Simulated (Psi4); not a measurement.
# CuF (fluorocopper): a chain of runs

We compute a structure relaxation (B3LYP-D3(BJ)/def2-SVP), then vibrational wavenumbers of CuF (fluorocopper). 

The results are computed with Psi4 1.11.

**The experiment to reproduce.**

From NIST CCCBDB, for the gas: dipole moment 5.77 D.

Huber and Herzberg, Constants of Diatomic Molecules quotes, for the gas: bond length 1.74493 Å; harmonic wavenumber 622.65 cm⁻¹.

The runs below are set against these values where they give the same quantity.

## (1) The molecule

CuF: 2 atoms, total charge 0, spin state singlet. SMILES: `[F][Cu]`. The shape is that of a PBE0-D4/def2-TZVP optimisation. The run starts from this shape.

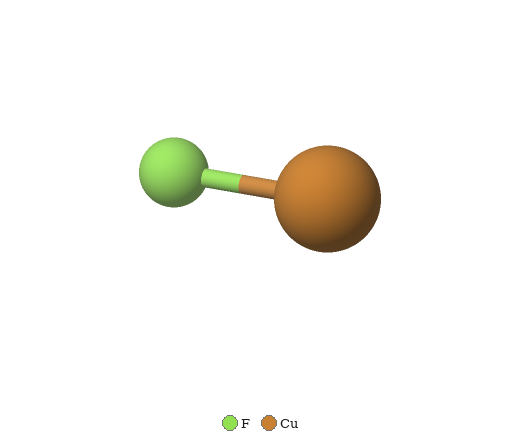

The structure, seen from a chosen angle (fluorine green, copper orange).

## (2) A structure relaxation at B3LYP-D3(BJ)/def2-SVP (density fitting) (run 1)

The input, cuf.xyz:

```xyz
2
CuF
F      0.751010    -0.268940     0.377080
Cu    -0.751010     0.268940    -0.377080
```

The input, cuf.py:

```python
import psi4

psi4.set_memory('1600 MB')
psi4.set_num_threads(1)
psi4.core.set_output_file('cuf.out', False)

with open('cuf.xyz') as f:
    atoms = ''.join(f.readlines()[2:])
molecule = psi4.geometry('0 1\n' + atoms + '')

psi4.set_options({
    'basis': 'def2-SVP',
    'reference': 'rks',
    'geom_maxiter': 60,
})

e_tot = psi4.optimize("b3lyp-d3(bj)", molecule=molecule)
print('E =', round(e_tot, 9))
print(molecule.to_string(dtype='xyz', units='Angstrom'))
for k, v in sorted(psi4.core.scalar_variables().items()):
    print(f'{k:45s} {v:18.10f}')
```

Command:

```bash
python cuf.py
```

cuf.out:

```text
[...]
  Running in c2v symmetry.
[...]
  Nuclear repulsion =   78.265944935116750
[...]
  Multiplicity = 1
[...]
  Nalpha       = 19
  Nbeta        = 19
[...]
    Number of basis functions: 45
[...]
   @DF-RKS iter   1: -1738.10996096269719   -9.63115e-01   7.96641e-02 ADIIS/DIIS
[...]
   @DF-RKS iter   8: -1740.07235287534604   -1.13687e-12   3.65346e-09 DIIS
[...]
    Orbital Energies [Eh]
    ---------------------
    Doubly Occupied:
       1A1  -323.026035     2A1   -38.829793     3A1   -34.048146
       1B2   -34.046796     1B1   -34.046796     4A1   -24.560317
       5A1    -4.293324     6A1    -2.794227     2B2    -2.784711
       2B1    -2.784711     7A1    -1.004502     8A1    -0.357298
       3B1    -0.323606     3B2    -0.323606     9A1    -0.273799
       1A2    -0.273799     4B1    -0.250127     4B2    -0.250127
      10A1    -0.239666
[...]
  @DF-RKS Final Energy: -1740.07235287534604
   => Energetics <=
    Nuclear Repulsion Energy =             78.8855776918127560
    One-Electron Energy =               -2584.7076627369810922
    Two-Electron Energy =                 828.3682016392176592
    DFT Exchange-Correlation Energy =     -62.6177397527124953
    Empirical Dispersion Energy =          -0.0007297166828165
    VV10 Nonlocal Energy =                  0.0000000000000000
    Total Energy =                      -1740.0723528753460414
[...]
 Multipole Moments:
 ------------------------------------------------------------------------------------
     Multipole            Electronic (a.u.)      Nuclear  (a.u.)        Total (a.u.)
 ------------------------------------------------------------------------------------
 L = 1.  Multiply by 2.5417464519 to convert [e a0] to [Debye]
 Dipole X            :          0.0000000            0.0000000            0.0000000
 Dipole Y            :          0.0000000            0.0000000            0.0000000
 Dipole Z            :         -2.5596171            0.6224277           -1.9371893
 Magnitude           :                                                    1.9371893
[...]
  -Total Gradient:
     Atom            X                  Y                   Z
    ------   -----------------  -----------------  -----------------
       1        0.000000000000     0.000000000000    -0.000129697222
       2        0.000000000000    -0.000000000000    -0.000008201616
[...]
    Final optimized geometry and variables:
    Molecular point group: c2v
    Full point group: C_inf_v
    Geometry (in Angstrom), charge = 0, multiplicity = 1:
    F            0.000000000000     0.000000000000     1.344827643156
    CU          -0.000000000000     0.000000000000    -0.406002559602
[...]
```

On the terminal:

```text
Some dependencies such as QCElemental have not yet finished migration to pydantic v2. If issues are encountered please downgrade pydantic or upgrade QCElemental as appropriate
Optimizer: Optimization complete!
E = -1740.072352875
2
0 1 CuF
F                     0.000000000000     0.000000000000     1.344827643156
Cu                    0.000000000000     0.000000000000    -0.406002559602

B3LYP-D3(BJ) DISPERSION CORRECTION ENERGY          -0.0007297167
CURRENT ENERGY                                  -1740.0723528753
CURRENT REFERENCE ENERGY                        -1740.0723528753
DD SOLVATION ENERGY                                 0.0000000000
DFT FUNCTIONAL TOTAL ENERGY                     -1740.0716231587
DFT TOTAL ENERGY                                -1740.0723528753
DFT VV10 ENERGY                                     0.0000000000
DFT XC ENERGY                                     -62.6177397527
DISPERSION CORRECTION ENERGY                       -0.0007297167
GRID ELECTRONS ALPHA                               18.9999817013
GRID ELECTRONS BETA                                18.9999817013
GRID ELECTRONS TOTAL                               37.9999634026
NUCLEAR REPULSION ENERGY                           78.8855776918
ONE-ELECTRON ENERGY                             -2584.7076627370
OPTIMIZATION ITERATIONS                             3.0000000000
PCM POLARIZATION ENERGY                             0.0000000000
PE ENERGY                                           0.0000000000
SCF ITERATION ENERGY                            -1740.0723528753
SCF ITERATIONS                                      8.0000000000
SCF TOTAL ENERGY                                -1740.0723528753
TWO-ELECTRON ENERGY                               828.3682016392
XC GRID RADIAL POINTS                              75.0000000000
XC GRID SPHERICAL POINTS                          302.0000000000
XC GRID TOTAL POINTS                            43806.0000000000
```

It took 9.9 s on 1 thread of Intel Xeon Platinum 8375C at 2.90GHz (Ice Lake), shared host; peak memory 0.31 GiB.

Step by step:

```
step  energy from the first frame kept (eV)  largest force (eV/Å)
   0                                 0.0000                0.2789
   1                                -0.0018                0.0855
   2                                -0.0020                0.0067
```

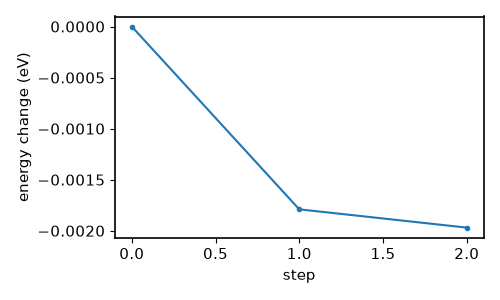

Energy along the run.

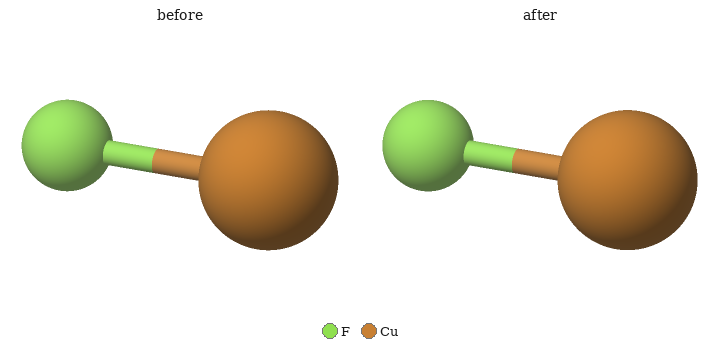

Before and after, at one scale.

After the run. Bond lengths: F1–Cu2 1.751 Å.

## (3) The harmonic vibrations at B3LYP-D3(BJ)/def2-SVP (density fitting) (run 2)

The input, cuf.in:

```
memory 1600 MB

molecule system {
  0 1
  F      0.741948    -0.265695     0.372530
  Cu    -0.748274     0.267960    -0.375706
  units angstrom
}

set reference rks
set t 298.15
set rotational_symmetry_number 1

freq('b3lyp-d3bj/def2-SVP')
```

Command:

```bash
psi4 cuf.in cuf.out -n 1
```

cuf.out (excerpt; [...] marks lines left out):

```text
[...]
  Running in c2v symmetry.
[...]
  Nuclear repulsion =   78.885577934820418
[...]
  Multiplicity = 1
[...]
  Nalpha       = 19
  Nbeta        = 19
[...]
    Number of basis functions: 45
[...]
   @DF-RKS iter   1: -1738.10820826226768   -9.47104e-01   7.96961e-02 ADIIS/DIIS
[...]
  Running in cs symmetry.
[...]
   @DF-RKS iter  15: -1740.07235287591857    0.00000e+00   1.91319e-09 DIIS
[...]
  @DF-RKS Final Energy: -1740.07235287591857
   => Energetics <=
    Nuclear Repulsion Energy =             78.8855717620221526
    One-Electron Energy =               -2584.7076525540533112
    Two-Electron Energy =                 828.3681974282367264
    DFT Exchange-Correlation Energy =     -62.6177397954424464
    Empirical Dispersion Energy =          -0.0007297166816998
    VV10 Nonlocal Energy =                  0.0000000000000000
    Total Energy =                      -1740.0723528759185683
[...]
 Multipole Moments:
 ------------------------------------------------------------------------------------
     Multipole            Electronic (a.u.)      Nuclear  (a.u.)        Total (a.u.)
 ------------------------------------------------------------------------------------
 L = 1.  Multiply by 2.5417464519 to convert [e a0] to [Debye]
 Dipole X            :          0.0000000            0.0000000            0.0000000
 Dipole Y            :          0.0010126           -0.0002462            0.0007664
 Dipole Z            :         -2.5596171            0.6224277           -1.9371894
 Magnitude           :                                                    1.9371896
[...]
  -Total Gradient:
     Atom            X                  Y                   Z
    ------   -----------------  -----------------  -----------------
       1        0.000000000000     0.000000051288    -0.000129644753
       2        0.000000000000     0.000000003266    -0.000008254014
[...]
  ==> Harmonic Vibrational Analysis <==
[...]
  Freq [cm^-1]                 623.6960
[...]
  IR activ [km/mol]            44.1489
[...]
  Total E_0, Enthalpy at 0 [K]                                                        -1740.07093199 [Eh]
[...]
  Total H, Enthalpy at  298.15 [K]                                                    -1740.06747997 [Eh]
[...]
  Total G, Gibbs energy at  298.15 [K]                                                -1740.09316579 [Eh]
[...]
```

The script printed:

```text
Warning: used thermodynamics relations inappropriate for low-frequency modes: ['623.6960']
```

Run time: 14 s. Hardware: 1 thread of Intel Xeon Platinum 8375C at 2.90GHz (Ice Lake), shared host; peak memory 0.34 GiB.

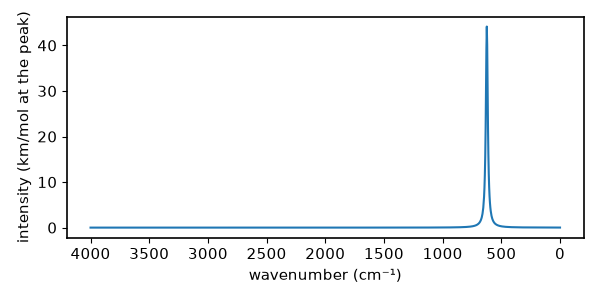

Harmonic infrared spectrum, unscaled, lines broadened by 10 cm⁻¹.

## (4) Summary of results

```
                                                                               quantity             value
                                  run 1, B3LYP-D3(BJ)/def2-SVP: total energy at the end    -1740.07235 Eh
                                            run 1, B3LYP-D3(BJ)/def2-SVP: dipole moment            4.92 D
                                              run 1, B3LYP-D3(BJ)/def2-SVP: HOMO energy          -6.52 eV
                                              run 1, B3LYP-D3(BJ)/def2-SVP: LUMO energy          -2.91 eV
                                            run 1, B3LYP-D3(BJ)/def2-SVP: HOMO–LUMO gap           3.61 eV
                                              run 1, B3LYP-D3(BJ)/def2-SVP: bond length           1.751 Å
                                        run 1, B3LYP-D3(BJ)/def2-SVP: dispersion energy      -1.92 kJ/mol
                                      run 2, B3LYP-D3(BJ)/def2-SVP: harmonic wavenumber          624 cm⁻¹
                                        run 2, B3LYP-D3(BJ)/def2-SVP: zero-point energy        3.7 kJ/mol
run 2, B3LYP-D3(BJ)/def2-SVP: ideal-gas entropy at 298.15 K (symmetry number 1 as used)  54.1 cal/(mol K)
```

**Reading.** The optimisation (run 1, B3LYP-D3(BJ)/def2-SVP) took 3 steps and changed the energy by -0.002 eV. The one mode (run 2, B3LYP-D3(BJ)/def2-SVP) is real, so the shape is a minimum at this level. Experiment gives 5.77 D for the dipole moment (NIST CCCBDB), so the computed value is 0.85 D (15 %) too low. The measured harmonic wavenumber is 623 cm⁻¹ (Huber and Herzberg, Constants of Diatomic Molecules); the computed value is 1 cm⁻¹ (0.2 %) too high.
